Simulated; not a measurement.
# FeO: spin-wave dispersion

FeO (space group R3̄m, No. 166), a = 3.038 Å and c = 7.559 Å. Magnons computed with PBEsol with a Hubbard term (U − J = 4.5 eV on Fe, a chosen value on which the result depends), from exchange couplings between the atomic moments.

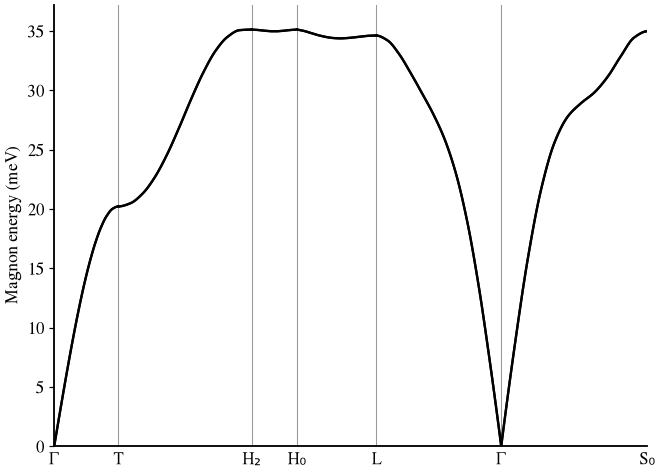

The order computed is antiferromagnetic, with moments of 3.43 μB on Fe. It is the lowest of the few orders that were tried for this material, which needn't be the order found in nature. Two branches, one for each magnetic atom of the cell and coinciding, reach up to 35.1 meV, at H₂ and H₀. From Γ towards T the energy starts out roughly in proportion to the wavevector, as it should in an antiferromagnet. The path runs in the Brillouin zone of the magnetic cell, which is smaller than that of the crystal. The calculation knows no magnetic anisotropy, which would open a small gap at Γ.

The run (SCF, exchange couplings and bands, from a saved state, PBEsol+U, spin-polarised, FeO, 4 atoms, k-mesh 6×12×12, cutoff 420 eV) took 4.5 min on 4 threads of Intel Xeon 6975P-C (Granite Rapids), shared host. The earlier runs whose files it reads are not counted.
